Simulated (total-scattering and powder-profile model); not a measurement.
# Peak width and particle size: Li₃Au

Li₃Au, cubic, space group Fm3̄m (No. 225); a = 6.302 Å. The scattering of X-rays by spheres cut from this crystal, 1.6, 3 and 3.6 nm across, was summed over all pairs of atoms (Debye's formula). The particles keep the crystal's positions; real surfaces would relax.

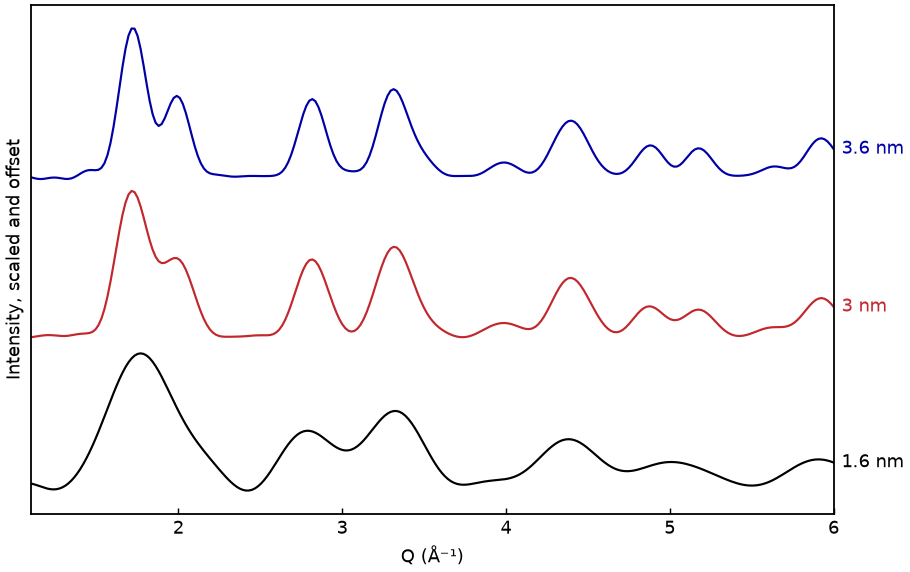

The strongest peak of the largest particle stands at 1.71 Å⁻¹. Its width at half height, counted from the valleys beside it, shrinks from 0.50 Å⁻¹ at 1.6 nm to 0.17 Å⁻¹ at 3.6 nm. A sphere of diameter D gives peaks about 7/D wide, 0.19 Å⁻¹ for 3.6 nm. The smallest particle has only 137 atoms, the largest 1471. With so few, the lines of the crystal become broad humps. Cut out around one atom, the smallest sphere doesn't have the crystal's composition either: it holds 43 Au and 94 Li atoms.

Unless a measurement is named, the values are calculated.
